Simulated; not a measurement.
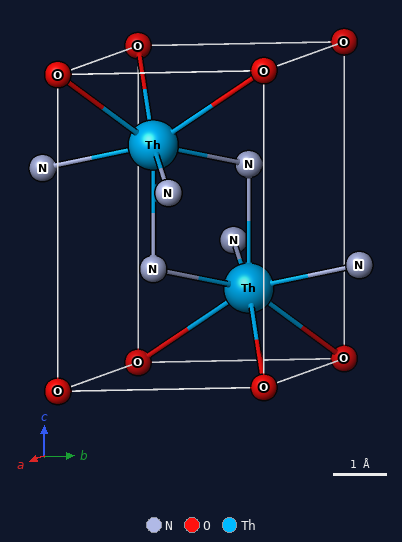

Fig. 1: The input geometry (ball-and-stick view of the cell of the calculation, seen slightly off an axis; bonded neighbours outside the cell are drawn too).

**Th2N2O: geometry relaxation**

The run: geometry relaxation of Th2N2O (P-3m1, 5 atoms in the cell). Method and program: DFT PBE, scalar-relativistic, plane waves, PAW, no spin polarisation.

The structure derives from a Materials Project entry. It belongs to a series of runs on one base structure; here: volume 16.210 Å³/atom.

Input file:
```yaml
crystal:
  lattice:
    - [3.9298554271, 0.0, 0.0]
    - [-1.9649277136, 3.4033546331, 0.0]
    - [0.0, 0.0, 6.0598738284]
  atoms:
    - { symbol: "N", position: [0.3333333333, 0.6666666667, 0.6482989149] }
    - { symbol: "N", position: [0.6666666667, 0.3333333333, 0.3517010851] }
    - { symbol: O, position: [0.0, 0.0, 0.0] }
    - { symbol: Th, position: [0.3333333333, 0.6666666667, 0.256942545] }
    - { symbol: Th, position: [0.6666666667, 0.3333333333, 0.743057455] }
basis:
  ecutwfc: 420
  ecutrho_ratio: 4
kpoints:
  mp_grid: { grid: [6, 6, 4] }
hamiltonian:
  xc: pbe
scf:
  occupations: { method: gaussian, width: 0.05 }
output:
  forces: true
  stress: true
  eigenvalues: true
relax:
  f_tol: 0.04
  max_steps: 40
  cell: { stress_tol: 0.4, fix: [volume] }
```

Hardware: 8 threads of Arm Neoverse V2, 24 GiB of memory available, shared host.

Launched with:
```bash
dft run input.yaml --threads 8 --pin off --max-ram 12288MiB --backend cpu --events-out ev --progress --plain --runs-dir out
```

Log:
```
Engine: dft, aarch64-unknown-linux-gnu
Pseudopotentials: kind: paw
Pseudopotential: N, paw, valence charge 5, recommended cutoff 420 eV (normal), N.paw
Pseudopotential: O, paw, valence charge 6, recommended cutoff 420 eV (normal), O.paw
Pseudopotential: Th, paw, valence charge 12, recommended cutoff 420 eV (normal), Th.paw
Functional definition: PBE
  parameter kappa = 0.804
  parameter beta = 0.06672455060314922
  exchange = pbe_x(kappa = kappa, mu = beta*pi^2/3)
  correlation = pbe_c(beta = beta)
Crystal: 5 atoms, lattice volume = 81.049 Å³
Basis set: ecut = 420 eV, 1581 PW (Γ), exchange–correlation on 54×54×90 points (8 copies of the dense FFT grid, shifted against one another)
Bands: 25, of which v1, the nominal top of the filled ones, is band 20 counted from 1 (19 counted from 0)
Symmetry: 12 space group operations
Space group: P-3m1 (ITA 164), of the structure as read, at distance tolerance 4.3e-5 Å
k-points: 24 of 144
Non-local potential: N, projectors of the file, l = 0: 2, l = 1: 2, l = 2: 1
Non-local potential: O, projectors of the file, l = 0: 2, l = 1: 2, l = 2: 1
Non-local potential: Th, projectors of the file, l = 0: 3, l = 1: 2, l = 2: 2, l = 3: 3
PAW form: soft (Blöchl's): semilocal exchange-correlation on the pseudo side does not see the compensation charge
PAW one-centre angular grid: N, 110 points (default); XC on 64 Gauss nodes
PAW one-centre angular grid: O, 110 points (default); XC on 64 Gauss nodes
PAW one-centre angular grid: Th, 590 points (default); XC on 64 Gauss nodes
Initial density: superposition of atomic densities (neutral atoms: chi_scale 0, normalization atom), corrected by the library's trained network
Initial wavefunctions: pseudopotential atomic-orbital guess
Functional: x = pbe(κ = 0.804, μ = 0.2195149727645171), c = pbe(β = 0.06672455060314922)
SCF iter   1: F=—  HF=-27811.564726 eV  |F-HF|=—  |Δ(HF+E_count)|=         —  Δρ=3.81e-3  dr2=1.24e-2  ethr=1.77e-3  ⟨swp⟩=5.2  Hψ=2834  notcnv=0
preconditioner: auto → Resta (q_TF=auto, 2.425 Å⁻¹)  ε∞=5.2  [insulator: Δε(μ)=1.916 eV  Ē_g=12.043 eV  σ=0.050 eV  W_gap=1.00  n_scr=22 (ndim 8)  ℏωp=24.7 eV  f_vac=0.000  D(μ)=0.00/eV (n_scr^D=0)  ε∞_Penn≈5.2]
SCF iter   2: F=—  HF=-27811.566504 eV  |F-HF|=—  |Δ(HF+E_count)|=   1.78e-3  Δρ=2.25e-3  dr2=2.34e-3  ethr=3.11e-5  ⟨swp⟩=2.1  Hψ=1161  notcnv=0  defer=11
SCF iter   3: F=—  HF=-27811.567386 eV  |F-HF|=—  |Δ(HF+E_count)|=   8.82e-4  Δρ=1.08e-3  dr2=9.25e-4  ethr=5.85e-6  ⟨swp⟩=2.0  Hψ=970  notcnv=0  defer=11
SCF iter   4: F=—  HF=-27811.567756 eV  |F-HF|=—  |Δ(HF+E_count)|=   3.70e-4  Δρ=2.08e-4  dr2=4.25e-5  ethr=2.31e-6  ⟨swp⟩=2.8  Hψ=985  notcnv=0  defer=11
SCF iter   5: F=—  HF=-27811.567759 eV  |F-HF|=—  |Δ(HF+E_count)|=   3.25e-6  Δρ=1.42e-4  dr2=1.83e-5  ethr=1.06e-7  ⟨swp⟩=2.4  Hψ=925  notcnv=0  defer=11
SCF iter   6: F=—  HF=-27811.567757 eV  |F-HF|=—  |Δ(HF+E_count)|=   2.37e-6  Δρ=4.03e-5  dr2=1.16e-6  ethr=4.57e-8  ⟨swp⟩=2.0  Hψ=840  notcnv=0  defer=11
SCF iter   7: F=-27811.567758 eV  HF=-27811.567758 eV  |F-HF|=7.74e-8  |Δ(HF+E_count)|=   9.34e-7  Δρ=8.44e-6  dr2=5.41e-8  ethr=2.50e-10  ⟨swp⟩=9.7  Hψ=3275  notcnv=0
SCF 1 converged in 7 iterations: F = -27811.567758 eV  dr2 = 5.41e-8
  greatest PAW one-centre occupation: 0.979 electrons in one spin orbital (limit 2), on the Th atom at site 4 (counted from 0), in its partial waves of l = 0
relax step   1: F+E_penalty+E_count = -27811.56775794 eV  Δ(F+E_penalty+E_count) = +0.000e0 eV  max|allowed force component| = 4.052e-1 eV/Å  Δτ_max = 0.0000 Å  P = +1.328 GPa  Ω = 81.049 Å³  fix = [volume]  reactions: volume +1.328 GPa  (7 SCF iters, dr2 threshold 1.00e-7 eV, accepted)
Basis set: ecut = 420 eV, 1567 PW (Γ), exchange–correlation on 54×54×90 points (8 copies of the dense FFT grid, shifted against one another)
Initial density: handed on by an earlier stage of this run
Initial wavefunctions: those handed on with the density
iter 1 solved again at ethr=6.10e-4 eV; its pass at ethr=3.10e-3 eV (dr2=2.44e-1 eV) is discarded
SCF iter   1: F=—  HF=-27811.551124 eV  |F-HF|=—  |Δ(HF+E_count)|=         —  Δρ=1.30e-2  dr2=2.47e-1  ethr=6.10e-4  ⟨swp⟩=1.1  Hψ=4323  notcnv=0
preconditioner: auto → Resta (q_TF=auto, 2.425 Å⁻¹)  ε∞=5.3  [insulator: Δε(μ)=1.580 eV  Ē_g=11.899 eV  σ=0.050 eV  W_gap=1.00  n_scr=22 (ndim 8)  ℏωp=24.7 eV  f_vac=0.003  D(μ)=0.00/eV (n_scr^D=0)  ε∞_Penn≈5.3]
SCF iter   2: F=—  HF=-27811.510146 eV  |F-HF|=—  |Δ(HF+E_count)|=   4.10e-2  Δρ=5.46e-3  dr2=2.50e-2  ethr=6.10e-4  ⟨swp⟩=2.1  Hψ=969  notcnv=0
SCF iter   3: F=—  HF=-27811.504938 eV  |F-HF|=—  |Δ(HF+E_count)|=   5.21e-3  Δρ=2.27e-3  dr2=6.37e-3  ethr=6.25e-5  ⟨swp⟩=2.3  Hψ=1115  notcnv=0  defer=24
SCF iter   4: F=—  HF=-27811.503868 eV  |F-HF|=—  |Δ(HF+E_count)|=   1.07e-3  Δρ=5.30e-4  dr2=1.92e-4  ethr=1.59e-5  ⟨swp⟩=2.0  Hψ=983  notcnv=0  defer=24
SCF iter   5: F=—  HF=-27811.503884 eV  |F-HF|=—  |Δ(HF+E_count)|=   1.62e-5  Δρ=3.15e-4  dr2=6.18e-5  ethr=4.79e-7  ⟨swp⟩=2.0  Hψ=998  notcnv=0  defer=24
SCF iter   6: F=—  HF=-27811.503892 eV  |F-HF|=—  |Δ(HF+E_count)|=   8.08e-6  Δρ=6.01e-5  dr2=2.83e-6  ethr=1.54e-7  ⟨swp⟩=2.1  Hψ=883  notcnv=0  defer=24
SCF iter   7: F=-27811.503895 eV  HF=-27811.503895 eV  |F-HF|=1.09e-7  |Δ(HF+E_count)|=   2.90e-6  Δρ=1.54e-5  dr2=2.58e-7  ethr=1.25e-9  ⟨swp⟩=11.9  Hψ=3179  notcnv=0
SCF 2 converged in 7 iterations: F = -27811.503895 eV  dr2 = 2.58e-7
relax step   2: F+E_penalty+E_count = -27811.50389530 eV  Δ(F+E_penalty+E_count) = +6.386e-2 eV  max|allowed force component| = 1.368e0 eV/Å  Δτ_max = 0.0754 Å  P = -2.799 GPa  Ω = 81.049 Å³  energy of the carried Pulay correction = -3.413e-17 eV  fix = [volume]  (7 SCF iters, dr2 threshold 5.00e-7 eV, rejected (line search))
Basis set: ecut = 420 eV, 1569 PW (Γ), exchange–correlation on 54×54×90 points (8 copies of the dense FFT grid, shifted against one another)
iter 1 solved again at ethr=2.68e-4 eV; its pass at ethr=3.10e-3 eV (dr2=1.07e-1 eV) is discarded
SCF iter   1: F=—  HF=-27811.600749 eV  |F-HF|=—  |Δ(HF+E_count)|=         —  Δρ=8.76e-3  dr2=1.07e-1  ethr=2.68e-4  ⟨swp⟩=1.4  Hψ=4395  notcnv=0
preconditioner: auto → Resta (q_TF=auto, 2.425 Å⁻¹)  ε∞=5.2  [insulator: Δε(μ)=2.024 eV  Ē_g=12.041 eV  σ=0.050 eV  W_gap=1.00  n_scr=22 (ndim 8)  ℏωp=24.7 eV  f_vac=0.000  D(μ)=0.00/eV (n_scr^D=0)  ε∞_Penn≈5.2]
SCF iter   2: F=—  HF=-27811.582066 eV  |F-HF|=—  |Δ(HF+E_count)|=   1.87e-2  Δρ=3.62e-3  dr2=1.15e-2  ethr=2.67e-4  ⟨swp⟩=2.2  Hψ=975  notcnv=0
SCF iter   3: F=—  HF=-27811.579707 eV  |F-HF|=—  |Δ(HF+E_count)|=   2.36e-3  Δρ=1.55e-3  dr2=3.02e-3  ethr=2.89e-5  ⟨swp⟩=2.1  Hψ=944  notcnv=0  defer=1
SCF iter   4: F=—  HF=-27811.579198 eV  |F-HF|=—  |Δ(HF+E_count)|=   5.10e-4  Δρ=4.49e-4  dr2=1.51e-4  ethr=7.54e-6  ⟨swp⟩=2.0  Hψ=944  notcnv=0  defer=1
SCF iter   5: F=—  HF=-27811.579186 eV  |F-HF|=—  |Δ(HF+E_count)|=   1.11e-5  Δρ=2.22e-4  dr2=3.10e-5  ethr=3.77e-7  ⟨swp⟩=2.0  Hψ=949  notcnv=0  defer=1
SCF iter   6: F=—  HF=-27811.579170 eV  |F-HF|=—  |Δ(HF+E_count)|=   1.63e-5  Δρ=7.01e-5  dr2=3.73e-6  ethr=7.75e-8  ⟨swp⟩=2.4  Hψ=880  notcnv=0  defer=1
SCF iter   7: F=—  HF=-27811.579176 eV  |F-HF|=—  |Δ(HF+E_count)|=   6.05e-6  Δρ=1.25e-5  dr2=1.39e-7  ethr=9.32e-9  ⟨swp⟩=2.6  Hψ=1021  notcnv=0  defer=1
SCF iter   8: F=—  HF=-27811.579176 eV  |F-HF|=—  |Δ(HF+E_count)|=   1.17e-7  Δρ=1.80e-6  dr2=4.59e-9  ethr=3.49e-10  ⟨swp⟩=2.7  Hψ=1073  notcnv=0  defer=1
SCF iter   9: F=-27811.579176 eV  HF=-27811.579176 eV  |F-HF|=9.46e-11  |Δ(HF+E_count)|=   3.80e-9  Δρ=3.76e-7  dr2=1.61e-10  ethr=8.00e-12  ⟨swp⟩=8.9  Hψ=2846  notcnv=0
SCF 3 converged in 9 iterations: F = -27811.579176 eV  dr2 = 1.61e-10
relax step   3: F+E_penalty+E_count = -27811.57917626 eV  Δ(F+E_penalty+E_count) = -1.142e-2 eV  max|allowed force component| = 2.951e-2 eV/Å  Δτ_max = 0.0212 Å  P = -0.051 GPa  Ω = 81.049 Å³  energy of the carried Pulay correction = -3.413e-17 eV  fix = [volume]  reactions: volume -0.051 GPa  (9 SCF iters, accepted)
Initial wavefunctions: pseudopotential atomic-orbital guess (no wavefunctions were taken with the density)
iter 1 solved again at ethr=4.90e-9 eV; its pass at ethr=3.10e-3 eV (dr2=1.96e-6 eV) is discarded
SCF iter   1: F=—  HF=-27811.579544 eV  |F-HF|=—  |Δ(HF+E_count)|=         —  Δρ=5.86e-5  dr2=2.40e-7  ethr=4.90e-9  ⟨swp⟩=5.0  Hψ=5271  notcnv=0
preconditioner: auto → Resta (q_TF=auto, 2.425 Å⁻¹)  ε∞=5.2  [insulator: Δε(μ)=1.980 eV  Ē_g=12.009 eV  σ=0.050 eV  W_gap=1.00  n_scr=22 (ndim 8)  ℏωp=24.7 eV  f_vac=0.000  D(μ)=0.00/eV (n_scr^D=0)  ε∞_Penn≈5.2]
SCF iter   2: F=—  HF=-27811.579532 eV  |F-HF|=—  |Δ(HF+E_count)|=   1.24e-5  Δρ=3.05e-5  dr2=6.51e-8  ethr=6.00e-10  ⟨swp⟩=2.4  Hψ=1023  notcnv=0
SCF iter   3: F=—  HF=-27811.579534 eV  |F-HF|=—  |Δ(HF+E_count)|=   1.62e-6  Δρ=4.97e-6  dr2=1.82e-8  ethr=1.63e-10  ⟨swp⟩=2.0  Hψ=1032  notcnv=0
SCF iter   4: F=-27811.579534 eV  HF=-27811.579534 eV  |F-HF|=3.82e-10  |Δ(HF+E_count)|=   1.46e-9  Δρ=7.25e-7  dr2=1.70e-10  ethr=8.00e-12  ⟨swp⟩=5.8  Hψ=2737  notcnv=0
SCF 4 converged in 4 iterations: F = -27811.579534 eV  dr2 = 1.70e-10
relax step   4: F+E_penalty+E_count = -27811.57953351 eV  Δ(F+E_penalty+E_count) = -3.573e-4 eV  max|allowed force component| = 2.935e-2 eV/Å  Δτ_max = 0.0000 Å  P = -0.051 GPa  Ω = 81.049 Å³  fix = [volume]  reactions: volume -0.051 GPa  stress off target by 2.35e-1 GPa on what of the cell is left free  SCF on the basis re-selected at this cell (its energy is not comparable with the rows above)  (4 SCF iters)
```

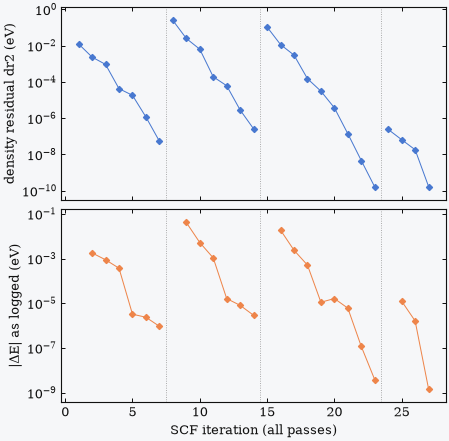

Fig. 2: Convergence of the self-consistent field: density residual dr2 and size of the energy change against the SCF iteration. The dotted lines part the SCF passes of the relaxation: geometry steps, rejected trials and re-solves on a re-selected basis. The passes take 7, 7, 9 and 4 iterations.

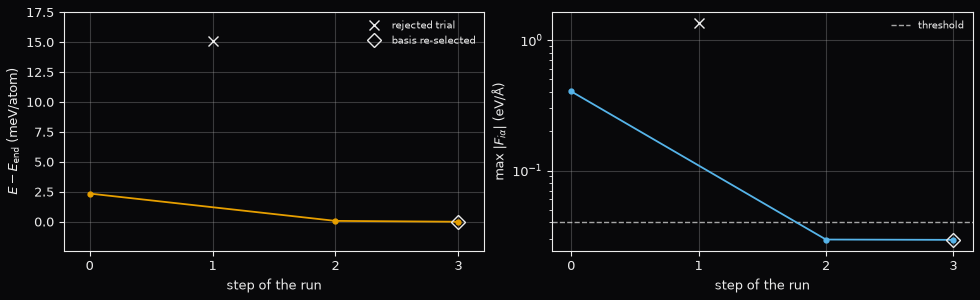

Fig. 3: Progress of the relaxation, step by step (the first geometry is step 0 here and step 1 in the log).

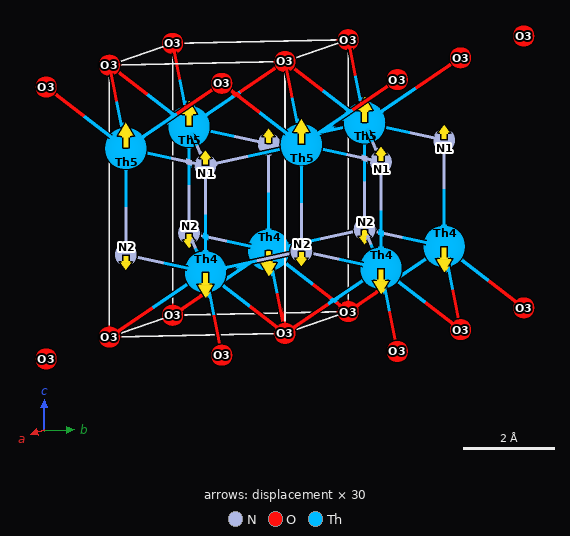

Fig. 4: The starting structure with the displacements (without the part carried along by the change of the cell) as yellow arrows, magnified 30 times (ball-and-stick view of the cell of the calculation, repeated 2 × 2 × 1, seen slightly off an axis). The largest moves relative to the cell, 0.021 Å, are those of Th4 and Th5. Largest moves by element: Th 0.021 Å, N 0.013 Å. O stays in place. The drawn cell changes at constant volume: a = b 3.930 → 3.948 Å (+0.5 %), c 6.060 → 6.006 Å (−0.9 %). Distances before and after: N1–Th4 2.372 → 2.384 Å, O3–Th4 2.752 → 2.741 Å, N1–Th5 2.340 → 2.351 Å. The space group stays P-3m1 (No. 164). The energy falls by 2.3 meV per atom in 2 geometry steps. The largest force component goes from 0.41 to 0.029 eV/Å. Pressure: 1.33 GPa at the start and −0.05 GPa at the end. The line search rejected the trial step at point 1 (counted from 0) and went back. A last SCF at the same geometry on a re-selected plane-wave basis shifts the energy by −0.1 meV per atom. (Atoms are counted from 1 in the order of the input.)

```
basis re-selected at this cell: Δ(F+E_penalty+E_count) = -3.573e-4 eV, ΔP = +0.000 GPa vs the last step (what re-selecting the basis moved, of the pressure what is left beyond the Pulay correction that the steps carried, after the strain that the cell walked since its last selection, with what the two solves' SCF thresholds leave and, on support functions, any second-order correction that the steps lacked; it is no measure of the basis error at this ecutwfc). This SCF's stress stands 2.35e-1 GPa from its target on what of the cell is left free (relax.cell.stress_tol is 4.00e-1 GPa) and its largest allowed force component is 2.93e-2 eV/Å (relax.f_tol is 4.00e-2 eV/Å): within both
SCF converged after 4 iterations
Free energy (F): -27811.579534 eV
Harris-Foulkes:  -27811.579534 eV  (|F-HF|=3.82e-10)
Internal energy: -27811.579534 eV  (E = F + TS)
E sigma→0 (E₀):  -27811.579534 eV
Fermi energy:    14.668963 eV
--- Per-component energies (eV) ---
  E_band       = 77.130570
  E_kinetic    = 892.483976
  E_local      = -1277.274932  (includes V_loc(G=0)·N_el)
  E_nonlocal   = 457.611399
  E_hartree    = 388.456340
  E_xc         = -975.173163
  E_vxc        = -606.338731  (∫ρ·V_xc dr)
  E_paw        = -24509.389140  (= ΣΔE_a)
  E_vpaw       = -166.266403  (= ΣTr[D̂ρ^β])
  E_aug_tail   = 0.002561  (compensation charges beyond the density's cutoff)
  E_ewald      = -2788.296575
  E_smearing   = -0.000000  (= −TS)
  E_closure    = -0.000000  (closes the sum)
  Σ components = -27811.579534   (vs F -27811.579534, Δ=0.00e0)
--- Forces (eV/Å), atoms counted from 1 ---
  atom   1  N      0.00000000    -0.00000000     0.02645679
  atom   2  N     -0.00000000     0.00000000    -0.02645679
  atom   3  O      0.00000000     0.00000000     0.00000000
  atom   4  Th    -0.00000000     0.00000000     0.02934996
  atom   5  Th     0.00000000    -0.00000000    -0.02934996
  max |Σ_I F_I| component: 3.70e-17 eV/Å
--- Stress (GPa, compression-positive) ---
        0.066671       0.000000      -0.000000
       -0.000000       0.066671      -0.000000
       -0.000000      -0.000000      -0.285874
  P = ⅓ Tr σ = -0.0508 GPa (-0.508 kbar)
--- Band table (eV; the first three rows and the last of 24) ---
  k-point 0: bands = ["-24.2761", "-24.1241", "-4.7381", "-2.7128", "-2.1657", "-2.1657", "-1.8535", "-1.8535", "-1.6997", "0.9302", "2.0582", "9.7486", "9.7486", "10.0932", "10.7976", "10.7976", "11.3138", "11.8251", "11.8251", "12.7765", "15.6688", "16.1946", "16.1946", "17.1597", "17.6490"]
  k-point 1: bands = ["-24.2551", "-24.1459", "-4.5649", "-3.1254", "-2.1296", "-2.1296", "-1.8913", "-1.8913", "-1.5191", "0.9761", "2.1587", "9.6084", "9.6084", "10.0205", "10.9126", "10.9126", "11.2644", "11.9003", "11.9003", "12.3791", "15.8993", "16.3231", "16.3231", "17.2004", "17.4095"]
  k-point 2: bands = ["-24.2150", "-24.1867", "-4.2752", "-3.5879", "-2.0746", "-2.0746", "-1.9480", "-1.9480", "-1.4036", "1.0241", "2.2546", "9.4981", "9.4981", "10.0327", "10.9769", "10.9769", "11.2192", "11.8739", "12.0023", "12.0023", "16.3082", "16.4549", "16.4549", "16.8405", "17.6513"]
  k-point 23: bands = ["-24.1298", "-24.1298", "-4.3845", "-4.1833", "-4.1833", "-2.8324", "-2.0568", "-2.0568", "-1.4978", "3.2125", "3.2125", "9.6474", "9.6474", "10.5429", "11.5929", "11.5929", "12.0164", "12.1171", "12.1171", "13.4814", "16.0421", "16.9337", "17.0017", "17.0017", "17.3568"]
--- Relaxed structure (3 steps of the walk, 2 accepted, 1 SCFs on fresh bases) ---
  F+E_penalty+E_count = -27811.57953351 eV   max|allowed force component| = 2.935e-2 eV/Å   (the final SCF, on the basis selected at the relaxed cell)
  cell:  # Å, volume = 81.0489 Å³
    - [3.947539922124866, 2.8997524455493133e-11, -4.66376513319615e-34]
    - [-1.9737699610875454, 3.41866985499888, 1.0409760732010384e-33]
    - [-7.191569460253854e-34, 1.4383138920507707e-33, 6.005700461834336]
  atoms:
    - { symbol: N, position: [0.3333333333333333, 0.6666666666666667, 0.6504442946644878] }
    - { symbol: N, position: [0.6666666666666666, 0.3333333333333333, 0.3495557053355122] }
    - { symbol: O, position: [-1.6841318644453068e-35, -7.545221904046368e-36, 1.145055837860459e-19] }
    - { symbol: Th, position: [0.3333333333333333, 0.6666666666666667, 0.2534375416372946] }
    - { symbol: Th, position: [0.6666666666666666, 0.3333333333333333, 0.7465624583627054] }
```

Trajectory as extended XYZ (Å, eV, eV/Å), 4 frames, from step=1 to step=4:
```
5
Lattice="3.9299 0.0000 0.0000 -1.9649 3.4034 0.0000 0.0000 0.0000 6.0599" Properties=species:S:1:pos:R:3:forces:R:3 step=1 energy=-27811.56776 pressure_GPa=1.33
N     0.0000    2.2689    3.9286    0.0000   0.0000  -0.0016
N     1.9649    1.1345    2.1313    0.0000   0.0000   0.0016
O     0.0000    0.0000    0.0000    0.0000   0.0000   0.0000
Th    0.0000    2.2689    1.5570    0.0000   0.0000  -0.4052
Th    1.9649    1.1345    4.5028    0.0000   0.0000   0.4052
5
Lattice="3.9672 0.0000 0.0000 -1.9836 3.4357 0.0000 0.0000 0.0000 5.9463" Properties=species:S:1:pos:R:3:forces:R:3 step=2 energy=-27811.50390 pressure_GPa=-2.80 accepted=F
N     0.0000    2.2905    3.8663    0.0000   0.0000   0.4260
N     1.9836    1.1452    2.0800    0.0000   0.0000  -0.4260
O     0.0000    0.0000    0.0000    0.0000   0.0000   0.0000
Th    0.0000    2.2905    1.4539    0.0000   0.0000   1.3680
Th    1.9836    1.1452    4.4924    0.0000   0.0000  -1.3680
5
Lattice="3.9475 0.0000 0.0000 -1.9738 3.4187 0.0000 0.0000 0.0000 6.0057" Properties=species:S:1:pos:R:3:forces:R:3 step=3 energy=-27811.57918 pressure_GPa=-0.05
N     0.0000    2.2791    3.9064    0.0000   0.0000   0.0261
N     1.9738    1.1396    2.0993    0.0000   0.0000  -0.0261
O     0.0000    0.0000    0.0000    0.0000   0.0000   0.0000
Th    0.0000    2.2791    1.5221    0.0000   0.0000   0.0295
Th    1.9738    1.1396    4.4836    0.0000   0.0000  -0.0295
5
Lattice="3.9475 0.0000 0.0000 -1.9738 3.4187 0.0000 0.0000 0.0000 6.0057" Properties=species:S:1:pos:R:3:forces:R:3 step=4 energy=-27811.57953 pressure_GPa=-0.05
N     0.0000    2.2791    3.9064    0.0000   0.0000   0.0265
N     1.9738    1.1396    2.0993    0.0000   0.0000  -0.0265
O     0.0000    0.0000    0.0000    0.0000   0.0000   0.0000
Th    0.0000    2.2791    1.5221    0.0000   0.0000   0.0294
Th    1.9738    1.1396    4.4836    0.0000   0.0000  -0.0294
```

Summary:

| quantity | value |
| --- | --- |
| outcome | converged |
| space group (tolerance 0.01 Å) | P-3m1 (164) |
| electrons treated | 40 |
| free energy | −27811.5795 eV |
| Fermi energy | 14.669 eV |
| gap on the k-point mesh | 1.98 eV |
| pressure | −0.05 GPa |
| final volume | 81.05 Å³ |
| largest force (length of the vector) at the end | 0.029 eV/Å |
| final cell | a = 3.948 Å, b = 3.948 Å, c = 6.006 Å, α = 90.00°, β = 90.00°, γ = 120.00° |
| wall time | 2.4 s (CPU time 15 s) |
| peak memory | 0.5 GiB |

Notes:

Spin–orbit coupling is left out, which matters for Th.
